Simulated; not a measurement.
# Reflectivity of aluminum

Aluminum (Al), space group Fm3̄m (No. 225), with a = 4.050 Å. The response was computed with PBE, for independent particles, on a mesh of 18 × 18 × 18 k-points. The carriers enter as a Drude term with a damping of 0.05 eV, which is set by hand.

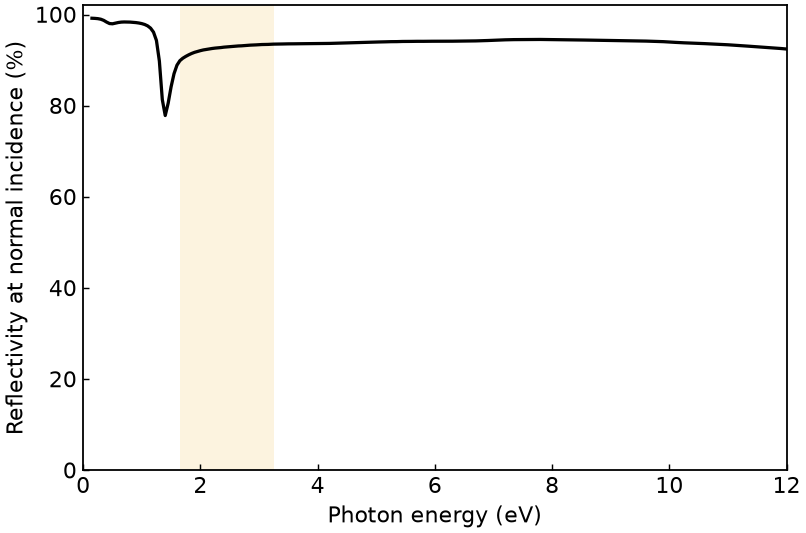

At 0.5 eV the metal reflects 98 % of the light. Within the visible range (shaded) the value runs between 90 and 94 %. It stays above one half up to 12 eV. The carriers alone would have a plasma energy of 12.5 eV; transitions between bands shape the curve as well.

Local fields are left out.

The run (SCF and optical response, PBE, Al, 1 atom, k-mesh 13×13×13, cutoff 420 eV, dense mesh 18×18×18) took 5.7 s on 4 threads of Arm Neoverse V2, shared host.
